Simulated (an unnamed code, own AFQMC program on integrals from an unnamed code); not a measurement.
# CH2 (singlet): AFQMC on the coupled-cluster ladder as a fragment species, def2-TZVP, part 2 of 2

unnamed code, Gaussian basis, and an in-house AFQMC program on its integrals; all values are calculated; def2-TZVP, frozen cores. The steps go on from the part before.

### 13 Phaseless AFQMC, CISD trial on RHF

It reads the integrals that the CCSD(T) run on this determinant wrote.

Run with:

```bash
> afqmc ham --method phaseless --trial cisd --walkers 4000 --populations 20 --least-time 60 --time-step 0.005 --steps-per-block 50 --equilibration-blocks 28 --max-blocks 4000 --target-error 0.00015 --factor-cut 1e-05 --seed 7244 --release-times 0.24,0.51,0.99,1.62,2.4 --release-step 0.03 --release-every 3 --taylor-order 6
```

Standard output:

```text
orbitals 42  electrons 3 3  factors 297 of 298
reference energy -38.89212955 Eh
CCSD correlation -0.15956301 Eh in 11 cycles, weight of the determinant in the CISD state 0.9187
energy of the start -39.051699 Eh
 block  time / (1/Eh)  mean weight  energy / Eh
     1     0.250  0.9999  -39.051369
     2     0.500  0.9999  -39.052453
     3     0.750  1.0000  -39.053405
     4     1.000  0.9999  -39.054255
     5     1.250  1.0001  -39.054504
     6     1.500  0.9998  -39.055027
     7     1.750  0.9999  -39.055560
     8     2.000  1.0000  -39.055680
     9     2.250  1.0003  -39.056063
    10     2.500  1.0000  -39.056212
    11     2.750  1.0000  -39.056259
    12     3.000  1.0003  -39.056356
    13     3.250  0.9998  -39.056420
    14     3.500  0.9999  -39.056245
    15     3.750  1.0003  -39.056382
    16     4.000  0.9999  -39.056662
    17     4.250  1.0000  -39.057498
    18     4.500  1.0000  -39.057045
    19     4.750  0.9998  -39.057040
    20     5.000  0.9999  -39.056974
    21     5.250  0.9995  -39.056700
    22     5.500  1.0001  -39.057299
    23     5.750  0.9999  -39.056957
    24     6.000  1.0001  -39.056627
    25     6.250  1.0001  -39.056807
    26     6.500  1.0000  -39.056876
    27     6.750  0.9998  -39.057070
    28     7.000  1.0003  -39.056862
    29     7.250  1.0002  -39.057244
    30     7.500  1.0000  -39.056884
    31     7.750  1.0000  -39.056862
    32     8.000  0.9999  -39.057097
    33     8.250  1.0001  -39.057132
    34     8.500  0.9999  -39.057412
    35     8.750  1.0001  -39.057628
    36     9.000  1.0001  -39.057259
    37     9.250  0.9995  -39.056989
    38     9.500  1.0002  -39.057366
    39     9.750  1.0002  -39.057232
    40    10.000  1.0001  -39.057373
    41    10.250  1.0000  -39.057076
    42    10.500  1.0002  -39.056721
    43    10.750  1.0000  -39.056829
    44    11.000  0.9998  -39.056508
    45    11.250  0.9997  -39.056405
    46    11.500  1.0001  -39.056785
    47    11.750  0.9999  -39.056814
    48    12.000  1.0001  -39.056789
    49    12.250  0.9995  -39.056971
    50    12.500  1.0000  -39.057595
    51    12.750  0.9999  -39.057581
    52    13.000  1.0004  -39.057273
    53    13.250  1.0002  -39.057328
    54    13.500  0.9999  -39.056962
    55    13.750  1.0000  -39.057642
    56    14.000  1.0004  -39.057564
    57    14.250  0.9999  -39.057899
    58    14.500  0.9999  -39.057736
    59    14.750  1.0001  -39.057653
    60    15.000  1.0000  -39.057298
    61    15.250  0.9999  -39.057465
    62    15.500  1.0000  -39.057593
    63    15.750  1.0000  -39.057439
    64    16.000  0.9996  -39.057311
    65    16.250  0.9999  -39.057622
    66    16.500  1.0002  -39.058018
    67    16.750  0.9999  -39.057530
    68    17.000  1.0002  -39.057441
    69    17.250  0.9998  -39.057413
    70    17.500  1.0001  -39.057464
    71    17.750  1.0000  -39.057374
    72    18.000  1.0001  -39.057562
    73    18.250  1.0001  -39.057823
    74    18.500  1.0001  -39.057742
    75    18.750  1.0000  -39.056886
    76    19.000  0.9999  -39.057439
    77    19.250  1.0000  -39.057276
    78    19.500  0.9999  -39.057294
error from the spread of 20 populations
released: time / (1/Eh)  energy / Eh  error  mean overlap
  0.24  -39.057326  0.000080  0.9992
  0.51  -39.057394  0.000088  0.9981
  0.99  -39.057343  0.000066  0.9941
  1.62  -39.057392  0.000081  0.9901
  2.40  -39.057256  0.000122  0.9873
energy -39.057292 +/- 0.000101 Eh
```

Energy -1062.8031 ± 0.0027 eV. Caveats: constraint bias not in the error.

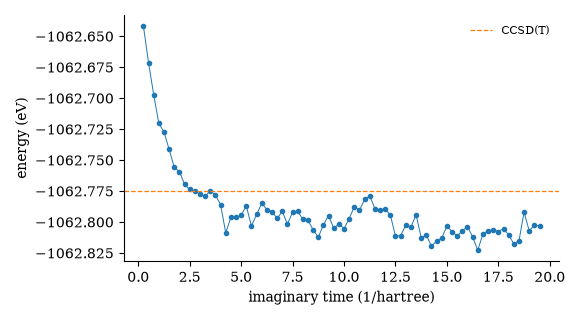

Block energies along the walk.

### 14 UHF

in.yaml reads:

```yaml
crystal:
  periodic: [false, false, false]
  atoms:
    - {symbol: C, position_ang: [0.051621, 0.036671, 0.051275]}
    - {symbol: H, position_ang: [-0.555530, 0.470895, -0.786645]}
    - {symbol: H, position_ang: [-0.188150, -1.053036, -0.068480]}
basis:
  gaussian: {orbitals: def2-TZVP}
magnetization: {spin_polarized: true, initial_magnetization: 0}
hamiltonian: {xc: hf}
output: {orbitals: {seedname: orbitals}}
```

Run with:

```bash
> dft run in.yaml --threads 1 --pin off --events-out ev --progress --plain --max-ram 24576MiB --backend cuda --devices 0, --max-vram 18GiB
```

Standard output:

```text
Functional definition: HF
  name "HF"
  cite "Fock, Z. Phys. 61, 126 (1930) doi:10.1007/BF01340294"
  parent pbe
  exchange = exact_x
  correlation = 0
321 factors; their error is unknown
mean field evaluation 1: about -1057.9456 eV, gradient 6.7e0 eV
mean field evaluation 2: about -1058.2678 eV, gradient 1.7e0 eV
mean field evaluation 4: about -1058.3055 eV, gradient 1.2e-1 eV
mean field evaluation 8: about -1058.3088 eV, gradient 8.0e-5 eV
mean field evaluation 16: about -1058.7828 eV, gradient 1.3e-1 eV
mean field evaluation 32: about -1057.7140 eV, gradient 5.5e0 eV
mean field -1058.78353378 eV, -38.9095771972 hartree, gradient 1.6e-5 eV, S^2 0.702655; 4 other end points of the search recorded, 0 dependent functions left out
reference -1058.78353378 eV, -38.9095771972 hartree; 4, 4 occupied and 39, 39 virtual orbitals, 321 factors
Total energy: -1058.78353378 eV, -38.9095771972 hartree
```

It took 12 s on 1 × NVIDIA H100 80GB HBM3 with 1 thread of AMD EPYC 7R13 (Zen 3), shared host; peak host memory 1.6 GiB.

From the report: ⟨S²⟩ of the determinant 0.703 (pure singlet: 0.00). The determinant is far from a pure spin state, so its energy mixes those of several spin states (harmless only where they are near-degenerate, as at dissociation).

### 15 CCSD(T) on UHF

Changes to in.yaml since step 14:

```diff
@@ -9,3 +9,2 @@
 magnetization: {spin_polarized: true, initial_magnetization: 0}
-hamiltonian: {xc: hf}
-output: {orbitals: {seedname: orbitals}}
+correlation: {method: ccsd_t, electrons: outside_noble_gas, hamiltonian_folder: ham}
```

Same command.

Standard output (excerpt; [...] marks lines left out):

```text
Functional definition: HF
  name "HF"
  cite "Fock, Z. Phys. 61, 126 (1930) doi:10.1007/BF01340294"
  parent pbe
[...]
298 factors; integrals over basis functions are off by at most 9.5e-4 eV
[...]
mean field -1058.78354147 eV, -38.9095774796 hartree, gradient 8.2e-6 eV, S^2 0.702658; 7 other end points of the search recorded, 0 dependent functions left out
determinant -1058.78354147 eV, -38.9095774796 hartree, with singles and doubles -1062.68340203 eV, -39.0528947119 hartree
determinant -1057.91334625 eV, -38.8775983954 hartree, with singles and doubles -1062.11108728 eV, -39.0318625329 hartree
determinant -1058.30875920 eV, -38.8921295533 hartree, with singles and doubles -1062.71646697 eV, -39.0541098259 hartree
determinant -1058.78354147 eV, -38.9095774796 hartree, with singles and doubles -1062.66710515 eV, -39.0522958128 hartree
determinant -1058.30875920 eV, -38.8921295533 hartree, with singles and doubles -1062.65069144 eV, -39.0516926200 hartree
1 core orbitals not correlated: weight in the atoms' cores, before any rotation towards them, 1.000 or more for the frozen orbitals, at most 0.000 for the correlated occupied ones
reference -1058.78354147 eV, -38.9095774796 hartree; 3, 3 occupied and 39, 39 virtual orbitals, 298 factors
second order -3.23811290 eV of doubles, -0.00000000 eV of singles
cycle   1  -3.88356367 eV  change    1.6e-8 eV  update   2.6e-6
perturbative correction -0.09923621 eV, -0.0036468633 hartree
Total energy: -1062.76634134 eV, -39.0559426755 hartree
```

Run time: 26 s. Hardware: 1 × NVIDIA H100 80GB HBM3 with 1 thread of AMD EPYC 7R13 (Zen 3), shared host; peak host memory 1.6 GiB.

From the report: ⟨S²⟩ of the determinant 0.703 (pure singlet: 0.00); correlation -3.9828 eV; T1 0.057; largest double amplitude 0.04. The determinant is far from a pure spin state, so its energy mixes those of several spin states (harmless only where they are near-degenerate, as at dissociation).

This run also writes the integrals to the folder ham.

### 16 CCSDT(Q) on UHF

Changes to in.yaml since step 15:

```diff
@@ -9,2 +9,2 @@
 magnetization: {spin_polarized: true, initial_magnetization: 0}
-correlation: {method: ccsd_t, electrons: outside_noble_gas, hamiltonian_folder: ham}
+correlation: {method: ccsdt_q, electrons: outside_noble_gas}
```

Launched as before.

Standard output (excerpt; [...] marks lines left out):

```text
Functional definition: HF
  name "HF"
  cite "Fock, Z. Phys. 61, 126 (1930) doi:10.1007/BF01340294"
  parent pbe
[...]
574 factors; integrals over basis functions are off by at most 2.1e-7 eV
[...]
mean field -1058.78354073 eV, -38.9095774526 hartree, gradient 8.6e-6 eV, S^2 0.702658; 7 other end points of the search recorded, 0 dependent functions left out
determinant -1058.78354073 eV, -38.9095774526 hartree, with singles and doubles -1062.68341767 eV, -39.0528952865 hartree
determinant -1057.91334577 eV, -38.8775983775 hartree, with singles and doubles -1062.11110225 eV, -39.0318630829 hartree
determinant -1058.30875753 eV, -38.8921294918 hartree, with singles and doubles -1062.71648394 eV, -39.0541104496 hartree
determinant -1058.78354073 eV, -38.9095774526 hartree, with singles and doubles -1062.66710862 eV, -39.0522959400 hartree
determinant -1058.30875753 eV, -38.8921294918 hartree, with singles and doubles -1062.65069504 eV, -39.0516927522 hartree
1 core orbitals not correlated: weight in the atoms' cores, before any rotation towards them, 1.000 or more for the frozen orbitals, at most 0.000 for the correlated occupied ones
reference -1058.78354073 eV, -38.9095774526 hartree; 3, 3 occupied and 39, 39 virtual orbitals, 574 factors
second order -3.23813257 eV of doubles, -0.00000000 eV of singles
cycle   1  -3.67793963 eV  change   -4.4e-1 eV  update   5.0e-2
[...]
cycle  32  -4.01097663 eV  change   -1.5e-7 eV  update   1.5e-7
perturbative correction -0.00560480 eV, -0.0002059725 hartree
Total energy: -1062.80012216 eV, -39.0571840974 hartree
```

Run time: 24 s. Hardware: 1 × NVIDIA H100 80GB HBM3 with 1 thread of AMD EPYC 7R13 (Zen 3), shared host; peak host memory 1.6 GiB.

From the report: ⟨S²⟩ of the determinant 0.703 (pure singlet: 0.00); correlation -4.0166 eV; T1 0.136; largest double amplitude 0.17. The determinant is far from a pure spin state, so its energy mixes those of several spin states (harmless only where they are near-degenerate, as at dissociation).

### 17 CCSDTQ on UHF

Changes to in.yaml since step 16:

```diff
@@ -9,2 +9,2 @@
 magnetization: {spin_polarized: true, initial_magnetization: 0}
-correlation: {method: ccsdt_q, electrons: outside_noble_gas}
+correlation: {method: ccsdtq, electrons: outside_noble_gas}
```

The command is unchanged.

Standard output (excerpt; [...] marks lines left out):

```text
Functional definition: HF
  name "HF"
  cite "Fock, Z. Phys. 61, 126 (1930) doi:10.1007/BF01340294"
  parent pbe
[...]
574 factors; integrals over basis functions are off by at most 2.1e-7 eV
[...]
mean field -1058.78354073 eV, -38.9095774526 hartree, gradient 8.6e-6 eV, S^2 0.702658; 7 other end points of the search recorded, 0 dependent functions left out
determinant -1058.78354073 eV, -38.9095774526 hartree, with singles and doubles -1062.68341767 eV, -39.0528952865 hartree
determinant -1057.91334577 eV, -38.8775983775 hartree, with singles and doubles -1062.11110225 eV, -39.0318630829 hartree
determinant -1058.30875753 eV, -38.8921294918 hartree, with singles and doubles -1062.71648394 eV, -39.0541104496 hartree
determinant -1058.78354073 eV, -38.9095774526 hartree, with singles and doubles -1062.66710862 eV, -39.0522959400 hartree
determinant -1058.30875753 eV, -38.8921294918 hartree, with singles and doubles -1062.65069504 eV, -39.0516927522 hartree
1 core orbitals not correlated: weight in the atoms' cores, before any rotation towards them, 1.000 or more for the frozen orbitals, at most 0.000 for the correlated occupied ones
reference -1058.78354073 eV, -38.9095774526 hartree; 3, 3 occupied and 39, 39 virtual orbitals, 574 factors
second order -3.23813257 eV of doubles, -0.00000000 eV of singles
cycle   1  -3.67793963 eV  change   -4.4e-1 eV  update   5.0e-2
[...]
cycle  32  -4.01781607 eV  change   -9.5e-8 eV  update   7.3e-8
Total energy: -1062.80135680 eV, -39.0572294698 hartree
```

Wall time 39 s (1 × NVIDIA H100 80GB HBM3 with 1 thread of AMD EPYC 7R13 (Zen 3), shared host); peak host memory 1.6 GiB.

From the report: ⟨S²⟩ of the determinant 0.703 (pure singlet: 0.00); correlation -4.0178 eV; T1 0.164; largest double amplitude 0.21. The determinant is far from a pure spin state, so its energy mixes those of several spin states (harmless only where they are near-degenerate, as at dissociation).

### 18 Phaseless AFQMC, CISD trial on UHF

It reads the integrals that the CCSD(T) run on this determinant wrote.

Run with:

```bash
> afqmc ham --method phaseless --trial cisd --walkers 4000 --populations 20 --least-time 60 --time-step 0.005 --steps-per-block 50 --equilibration-blocks 28 --max-blocks 4000 --target-error 0.00015 --factor-cut 1e-05 --start spin_pure --seed 7244 --release-times 0.24,0.51,0.99,1.62,2.4 --release-step 0.03 --release-every 3 --taylor-order 6
```

Standard output:

```text
orbitals 42  electrons 3 3  factors 297 of 298
reference energy -38.90957748 Eh
CCSD correlation -0.14271839 Eh in 15 cycles, weight of the determinant in the CISD state 0.9019
energy of the start -39.039209 Eh
 block  time / (1/Eh)  mean weight  energy / Eh
     1     0.250  1.0000  -39.046524
     2     0.500  1.0000  -39.050481
     3     0.750  1.0000  -39.052989
     4     1.000  1.0001  -39.054182
     5     1.250  1.0002  -39.055030
     6     1.500  0.9997  -39.055460
     7     1.750  0.9998  -39.055774
     8     2.000  1.0000  -39.056394
     9     2.250  1.0004  -39.057278
    10     2.500  1.0001  -39.056807
    11     2.750  1.0001  -39.056596
    12     3.000  1.0003  -39.056972
    13     3.250  0.9998  -39.056388
    14     3.500  0.9999  -39.056371
    15     3.750  1.0000  -39.056673
    16     4.000  1.0000  -39.056555
    17     4.250  1.0000  -39.056696
    18     4.500  1.0001  -39.057217
    19     4.750  0.9998  -39.057168
    20     5.000  0.9999  -39.057024
    21     5.250  0.9996  -39.057127
    22     5.500  0.9999  -39.056982
    23     5.750  0.9998  -39.057378
    24     6.000  1.0002  -39.057383
    25     6.250  1.0000  -39.057414
    26     6.500  0.9998  -39.057320
    27     6.750  0.9999  -39.057256
    28     7.000  1.0002  -39.056940
    29     7.250  1.0001  -39.056967
    30     7.500  1.0002  -39.056923
    31     7.750  1.0002  -39.056549
    32     8.000  1.0001  -39.056898
    33     8.250  1.0001  -39.057154
    34     8.500  1.0001  -39.056994
    35     8.750  1.0002  -39.057086
    36     9.000  0.9998  -39.056956
    37     9.250  1.0002  -39.056770
    38     9.500  1.0001  -39.057138
    39     9.750  1.0002  -39.057526
    40    10.000  0.9999  -39.057638
    41    10.250  1.0000  -39.057058
    42    10.500  1.0001  -39.056884
    43    10.750  1.0001  -39.057259
    44    11.000  0.9998  -39.057248
    45    11.250  0.9997  -39.057495
    46    11.500  1.0002  -39.057431
    47    11.750  1.0001  -39.057729
    48    12.000  0.9999  -39.057531
    49    12.250  0.9996  -39.057722
    50    12.500  1.0000  -39.057159
    51    12.750  0.9998  -39.056984
    52    13.000  1.0002  -39.056737
    53    13.250  1.0003  -39.057307
    54    13.500  0.9999  -39.056880
    55    13.750  1.0001  -39.056775
    56    14.000  1.0003  -39.057090
    57    14.250  0.9999  -39.056988
    58    14.500  0.9999  -39.057642
    59    14.750  0.9999  -39.057403
    60    15.000  1.0002  -39.057025
    61    15.250  0.9998  -39.057137
    62    15.500  0.9998  -39.057323
    63    15.750  0.9999  -39.056833
    64    16.000  0.9997  -39.057242
    65    16.250  1.0000  -39.056983
    66    16.500  0.9999  -39.056783
    67    16.750  0.9999  -39.057418
    68    17.000  1.0002  -39.056939
    69    17.250  1.0002  -39.057021
    70    17.500  0.9999  -39.056832
    71    17.750  1.0001  -39.057193
    72    18.000  1.0001  -39.057196
    73    18.250  1.0002  -39.056800
    74    18.500  1.0003  -39.056324
    75    18.750  1.0000  -39.056460
    76    19.000  0.9999  -39.056060
    77    19.250  1.0002  -39.056945
    78    19.500  0.9999  -39.057020
error from the spread of 20 populations
released: time / (1/Eh)  energy / Eh  error  mean overlap
  0.24  -39.057090  0.000060  0.9987
  0.51  -39.057170  0.000075  0.9965
  0.99  -39.057323  0.000080  0.9941
  1.62  -39.057432  0.000063  0.9901
  2.40  -39.057170  0.000105  0.9944
energy -39.057069 +/- 0.000078 Eh
```

Hardware: 1 × NVIDIA H100 80GB HBM3 with 2 threads of AMD EPYC 7R13 (Zen 3), shared host.

Energy -1062.7970 ± 0.0021 eV. Caveats: constraint bias not in the error.

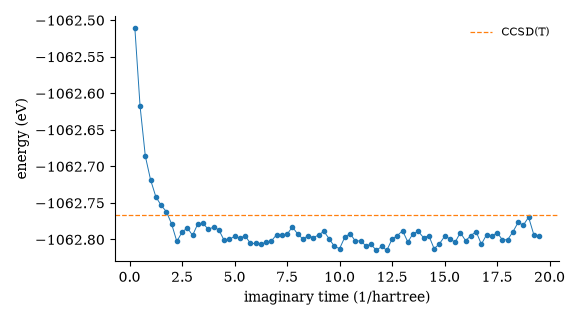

Block energies along the walk.

### 19 AFQMC on the ladder

On the RHF determinant, counted from CCSDTQ (a yardstick, not exact):

```csv
level,energy (eV),from CCSDTQ (kJ/mol),statistical error (kJ/mol)
HF,-1058.3088,+433.6,
MP2,-1061.9259,+84.6,
CCSD,-1062.6507,+14.7,
CCSD(T),-1062.7747,+2.7,
CCSDT(Q),-1062.8019,+0.1,
CCSDTQ,-1062.8027,0.0,
"Phaseless AFQMC, CISD trial, step 0.005, 4000 walkers",-1062.8031,0.0,0.3
```

On the UHF determinant, counted from CCSDTQ (a yardstick, not exact):

```csv
level,energy (eV),from CCSDTQ (kJ/mol),statistical error (kJ/mol)
HF,-1058.7835,+387.7,
MP2,-1062.0217,+75.2,
CCSD,-1062.6671,+13.0,
CCSD(T),-1062.7663,+3.4,
CCSDT(Q),-1062.8001,+0.1,
CCSDTQ,-1062.8014,0.0,
"Phaseless AFQMC, CISD trial, step 0.005, 4000 walkers",-1062.7970,+0.4,0.2
```

The functionals' totals stand on their own zeros and serve differences with other points: PBE -1063.674 eV; r2SCAN -1064.699 eV; PBE0 -1063.914 eV; B3LYP -1065.529 eV; wB97M-V -1064.596 eV; B2PLYP -1064.257 eV.

### 20 What came out

The summary covers parts 1 to 2.

| quantity | value |
| --- | --- |
| CCSD(T) on RHF from CCSDTQ | +2.7 kJ/mol |
| Phaseless AFQMC, CISD trial on RHF from CCSDTQ | 0.0 ± 0.3 kJ/mol |
| CCSD(T) on UHF from CCSDTQ | +3.4 kJ/mol |
| Phaseless AFQMC, CISD trial on UHF from CCSDTQ | +0.4 ± 0.2 kJ/mol |

What this shows: On RHF the phaseless walk with the CISD trial lies 0.0 kJ/mol from CCSDTQ, within three error bars. On UHF the phaseless walk with the CISD trial lies +0.4 kJ/mol from CCSDTQ, within three error bars. Error bars are statistical and leave out the constraint, the time step and what remains of the start.
